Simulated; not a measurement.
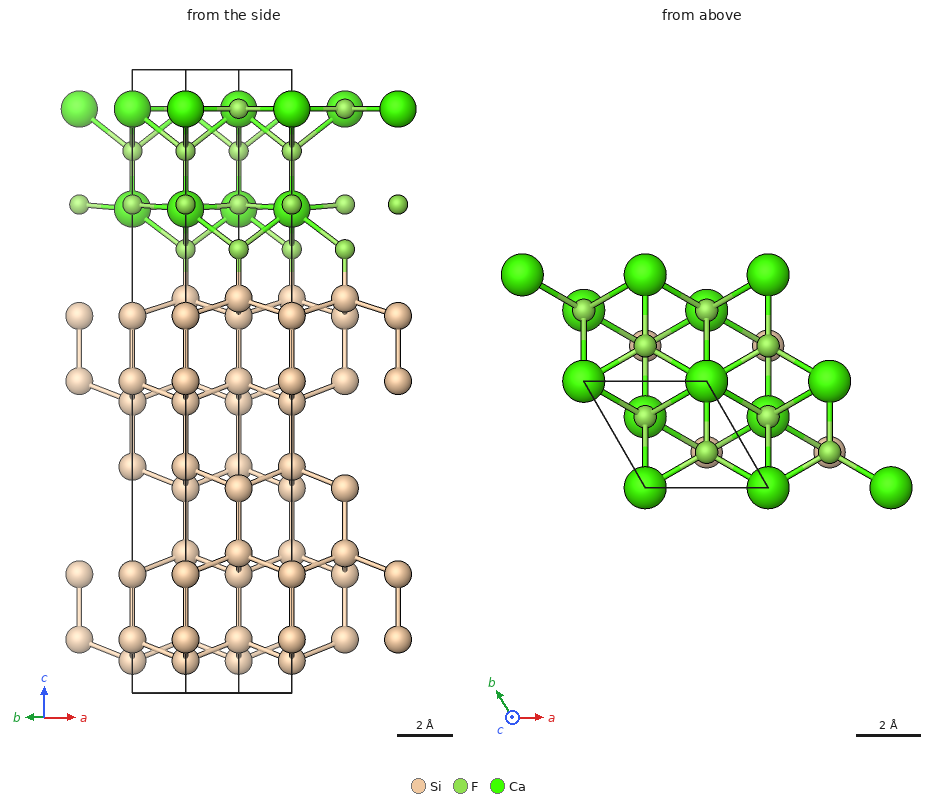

A ball-and-stick picture of a periodic stack of two materials, seen from the side and from above; the box is the simulation cell in a reduced setting, and 2×2 cells are drawn in the plane (a layer on the cell's face shows at both ends).

### Describe the two parts of the stack.

Si (1 1 1) (Fd-3m, 10 atoms) and CaF2 (1 1 1) (Fm-3m, 6 atoms).

### Give the in-plane cell and the period of the stack.

The in-plane vectors are 3.87 and 3.87 Å long, those of Si, to which CaF2 is strained; the stack repeats after 22.7 Å.

The atoms and the stacking vector were relaxed with DFT PBE, scalar-relativistic, plane waves, PAW, the in-plane cell held. The two parents, named as they started, are listed structures, not always the stable forms, and thin layers can change their stacking on relaxation.

The PBE cell relaxation behind this (16 atoms in its input) took 3.3 min of wall time on 4 threads of Arm Neoverse V2, with a peak memory of 0.91 GiB. The host was shared, so the time is rough. The program was a development build.
